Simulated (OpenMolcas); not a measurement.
## Run report: V³⁺, multiconfigurational calculation

- system: V³⁺, among 5 point charges of −0.98 e at 1.83 Å, trigonal bipyramid (D3h), axial distortion 1.12, whose field is part of the energies.
- method: state-averaged SS-CASPT2, IPEA shift 0.25, imaginary shift 0.1 hartree, closed shells 3s 3p correlated, active space 2 electrons in the shell 3d, basis ANO-RCC-VTZP, DKH2 scalar Hamiltonian, spin-orbit coupling by RASSI with atomic mean-field integrals (OpenMolcas)

## Input
```
&GATEWAY
Coord
1

V 0.0 0.0 0.0
Basis=ANO-RCC-VTZP
Group=NoSym
NoMove
AngMom=0.0 0.0 0.0
AMFI
XField
5 Angstrom 0
1.830000 0.000000 0.000000 -0.980000
-0.915000 1.584826 0.000000 -0.980000
-0.915000 -1.584826 0.000000 -0.980000
0.000000 0.000000 2.049600 -0.980000
0.000000 0.000000 -2.049600 -0.980000
&SEWARD
&RASSCF
FileOrb=start.orb
Symmetry=1
Spin=3
nActEl=2 0 0
Inactive=9
Ras2=5
CIRoot=10 10 1
SDav=10
CIMx=300
Iter=120 100
PrWF=0.3
OrbListing=Nothing
MaxOrb=0
>>> COPY $Project.JobIph JOB001
&RASSCF
FileOrb=start.orb
Symmetry=1
Spin=1
nActEl=2 0 0
Inactive=9
Ras2=5
CIRoot=15 15 1
SDav=15
CIMx=300
Iter=120 100
PrWF=0.3
OrbListing=Nothing
MaxOrb=0
>>> COPY $Project.JobIph JOB002
&RASSI
NrOfJobIphs=2 10 15
1 2 3 4 5 6 7 8 9 10
1 2 3 4 5 6 7 8 9 10 11 12 13 14 15
IphNames
JOB001
JOB002
EJob
SpinOrbit
DIPRint=1.0
SOCoupling=1000.0
Subsets=2
Property=9
'ANGMOM' 1 'ANGMOM' 2 'ANGMOM' 3 'MLTPL  1' 1 'MLTPL  1' 2 'MLTPL  1' 3
'AMFI' 1 'AMFI' 2 'AMFI' 3
SOProperty=3
'ANGMOM' 1 'ANGMOM' 2 'ANGMOM' 3
>>> COPY JOB001 $Project.JobIph
&CASPT2
Multistate=10 1 2 3 4 5 6 7 8 9 10
NoMult
Frozen=5
IPEA=0.25
Imaginary=0.1
MaxIter=60
WThr=0.0 0.3 0.05
PrWF=0.5
NoMix
>>> COPY JOB002 $Project.JobIph
&CASPT2
Multistate=15 1 2 3 4 5 6 7 8 9 10 11 12 13 14 15
NoMult
Frozen=5
IPEA=0.25
Imaginary=0.1
MaxIter=60
WThr=0.0 0.3 0.05
PrWF=0.5
NoMix
```

The file start.orb holds starting orbitals from an earlier step. A driver script formed the levels outside the program, from RASSI's spin-orbit matrix and the CASPT2 energies (for multi-state variants, the effective Hamiltonian), averaged over the components of each term or state. The log and the time are those of the CASPT2 step.

Hardware: 1 thread of Arm Neoverse V1, 24 GiB of memory available, shared host.

Launched with:
```bash
OMP_NUM_THREADS=1 MOLCAS_MEM=1689 MOLCAS_PROJECT=a pymolcas a.inp > a.log  # once for each step of the input, in one work folder
```

## Log (extracts)
```
--- CASPT2 ---
Orbital specifications:
      -----------------------

      Symmetry species                           1
                                                 a
      Frozen orbitals                            5
      Inactive orbitals                          4
      Active orbitals                            5
      Secondary orbitals                        45
      Deleted orbitals                           0
      Number of basis functions                 59
Type of calculation                        SS-CASPT2
      Fock operator                              state-specific
      IPEA shift                                 0.25
      Real shift                                 0.00
      Imaginary shift                            0.10
      The input orbitals will be transformed to quasi-canonical
Reference energy:        -950.4606576260
      E2 (Non-variational):      -0.2945776717
      Shift correction:          -0.0000813385
      E2 (Variational):          -0.2946590102
      Total energy:            -950.7553166362
      Residual norm:              0.0000006501
      Reference weight:           0.95722
      Contributions to the CASPT2 correlation energy
      Active & Virtual Only:         -0.0057670015
      One Inactive Excited:          -0.1055888384
      Two Inactive Excited:          -0.1832218319
Reference energy:        -950.4562951729
      E2 (Non-variational):      -0.2964613238
      Shift correction:          -0.0000875856
      E2 (Variational):          -0.2965489094
      Total energy:            -950.7528440823
      Residual norm:              0.0000002610
      Reference weight:           0.95643
      Contributions to the CASPT2 correlation energy
      Active & Virtual Only:         -0.0059759488
      One Inactive Excited:          -0.1065334569
      Two Inactive Excited:          -0.1839519181
::    CASPT2 Root  1     Total energy:   -950.75531664
::    CASPT2 Root  2     Total energy:   -950.75284408
::    CASPT2 Root  3     Total energy:   -950.75283187
::    CASPT2 Root  4     Total energy:   -950.75083075
::    CASPT2 Root  5     Total energy:   -950.75083098
::    CASPT2 Root  6     Total energy:   -950.73676559
::    CASPT2 Root  7     Total energy:   -950.73725906
::    CASPT2 Root  8     Total energy:   -950.68692604
::    CASPT2 Root  9     Total energy:   -950.68692588
::    CASPT2 Root 10     Total energy:   -950.68492346
--- CASPT2 ---
Orbital specifications:
      -----------------------

      Symmetry species                           1
                                                 a
      Frozen orbitals                            5
      Inactive orbitals                          4
      Active orbitals                            5
      Secondary orbitals                        45
      Deleted orbitals                           0
      Number of basis functions                 59
Type of calculation                        SS-CASPT2
      Fock operator                              state-specific
      IPEA shift                                 0.25
      Real shift                                 0.00
      Imaginary shift                            0.10
      The input orbitals will be transformed to quasi-canonical
Reference energy:        -950.3942605029
      E2 (Non-variational):      -0.3096095811
      Shift correction:          -0.0001184584
      E2 (Variational):          -0.3097280395
      Total energy:            -950.7039885424
      Residual norm:              0.0000001716
      Reference weight:           0.95243
      Contributions to the CASPT2 correlation energy
      Active & Virtual Only:         -0.0142512508
      One Inactive Excited:          -0.1044972408
      Two Inactive Excited:          -0.1908610896
Reference energy:        -950.3942605021
      E2 (Non-variational):      -0.3096096605
      Shift correction:          -0.0001185038
      E2 (Variational):          -0.3097281643
      Total energy:            -950.7039886664
      Residual norm:              0.0000001714
      Reference weight:           0.95243
      Contributions to the CASPT2 correlation energy
      Active & Virtual Only:         -0.0142512933
      One Inactive Excited:          -0.1044972976
      Two Inactive Excited:          -0.1908610695
::    CASPT2 Root  1     Total energy:   -950.70398854
::    CASPT2 Root  2     Total energy:   -950.70398867
::    CASPT2 Root  3     Total energy:   -950.70248288
::    CASPT2 Root  4     Total energy:   -950.70260481
::    CASPT2 Root  5     Total energy:   -950.69901351
::    CASPT2 Root  6     Total energy:   -950.66959376
::    CASPT2 Root  7     Total energy:   -950.66954023
::    CASPT2 Root  8     Total energy:   -950.66478832
::    CASPT2 Root  9     Total energy:   -950.66504383
::    CASPT2 Root 10     Total energy:   -950.66133973
::    CASPT2 Root 11     Total energy:   -950.66133987
::    CASPT2 Root 12     Total energy:   -950.65886335
::    CASPT2 Root 13     Total energy:   -950.65898599
::    CASPT2 Root 14     Total energy:   -950.65815250
::    CASPT2 Root 15     Total energy:   -950.55360097
```

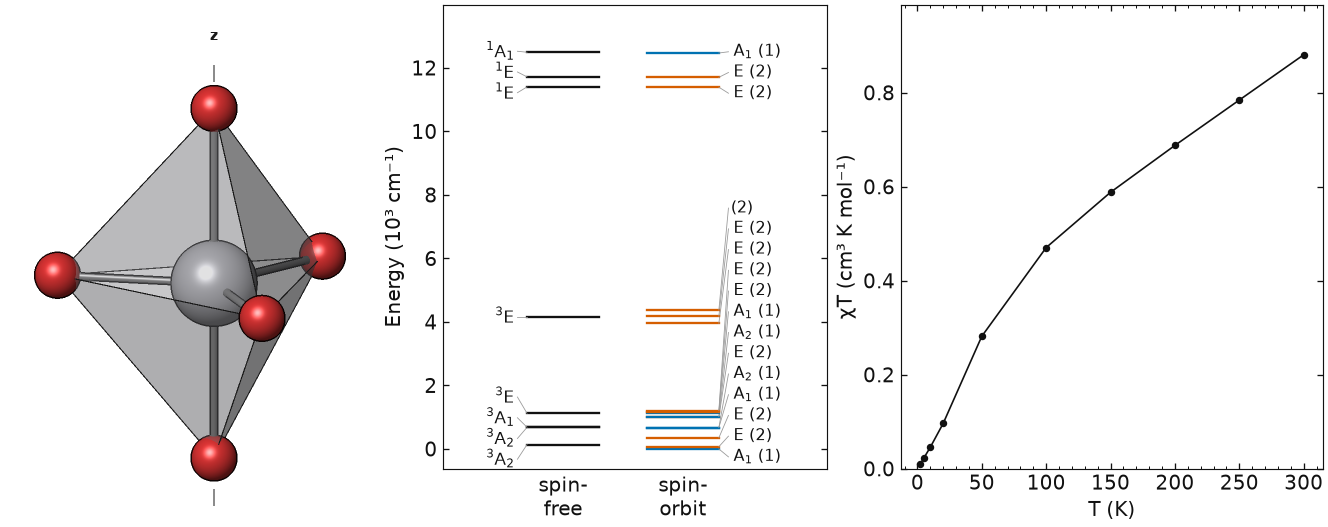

**Figure 1.** V³⁺ (3d²) among 5 point charges of −0.98 e at 1.83 Å, arranged as: trigonal bipyramid (D3h), axial distortion 1.12, with its levels and susceptibility. Labels give the representation in O, Td, D4 or D3 as the site allows (double group for half-integer spin) where it could be assigned and, in brackets, the degeneracy; spin-free states, where drawn, share the zero of the spin-orbit levels. Powder susceptibility by Van Vleck's formula. The ground level is A₁, non-degenerate, 100 % from states of spin multiplicity 3. The next level lies at 70 cm⁻¹ (E). The lowest spin-free state is ³A₂, from the free-ion F term; of the same spin there follow at 543 cm⁻¹ (³A₂), 545 cm⁻¹ (³A₁) and 985 cm⁻¹ (³E) above it. χT is 0.00916 cm³ K mol⁻¹ at 2 K and 0.881 at 300 K, an effective moment of 2.65 μB.

## Results in brief

- outcome: converged
- energy of the lowest spin-free term: −950.75532 hartree
- energy of the lowest spin-orbit level: −950.75594 hartree
- CASPT2 correlation energy: −0.2947 hartree
- largest spread among components of a term: 108.3 cm⁻¹
- lowest reference weight: 0.944
- wall time: 5.8 s

## Remarks

The components of ³E, which symmetry makes degenerate, are split by 108 cm⁻¹ in CASPT2, and those of 1 more by over 50 cm⁻¹. This is an artefact; the levels of such states rest on averages and are uncertain by about as much. To bear in mind: point charges lack covalency, field too small at true ligand charges.
